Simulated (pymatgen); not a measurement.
# CsBC₄N₄ seen with X-rays and with neutrons

CsBC₄N₄ (space group I4₁/a, No. 88); a = 7.300 Å and c = 15.340 Å. Both patterns were computed from this one structure by kinematic theory, for Cu Kα radiation (1.5418 Å) and neutrons of 1.5402 Å (nuclear scattering alone). The axis Q = 4π sin θ/λ doesn’t depend on the wavelength, so lines of the same planes stand at the same place.

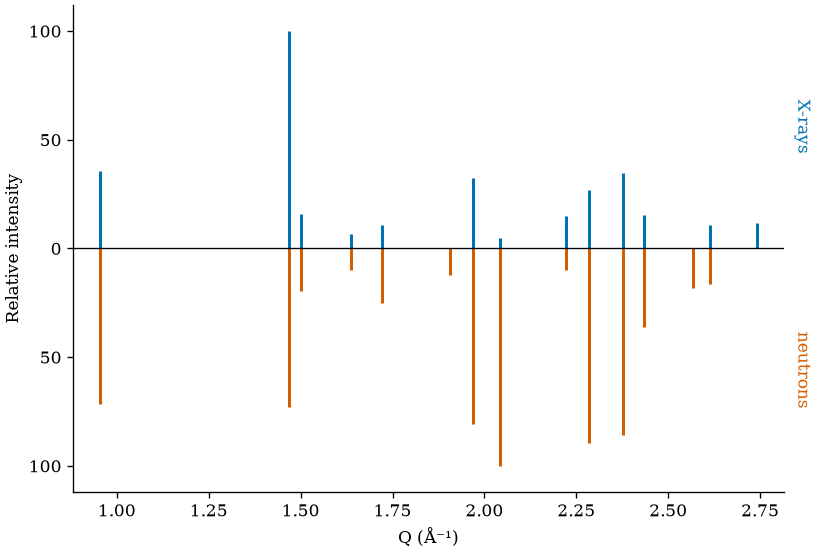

In the range that both cover, (112) (d = 4.282 Å) is the strongest line with X-rays and (114) (d = 3.078 Å) with neutrons. (114) goes from 5 % with X-rays to 100 % with neutrons. (112) goes from 100 % with X-rays to 73 % with neutrons. X-rays scatter from electrons, so Cs with 55 of them outweighs B with 5, and the atoms' scattering falls off towards high Q. Neutrons scatter from nuclei, without such a fall-off, and with scattering lengths that have nothing to do with the number of electrons: 5.4 fm for Cs, 9.4 fm for N, 6.6 fm for C and 5.3 fm for B. Both patterns are scaled to their strongest line in the range shown; lines under about 1 % are missing.

Run times and hardware (pymatgen, CsBC4N4), all on 1 thread of Arm Neoverse N1, shared host:

| run | wall time |
| --- | --- |
| X-ray powder pattern | 4.4 s |
| neutron powder pattern | 2.6 s |
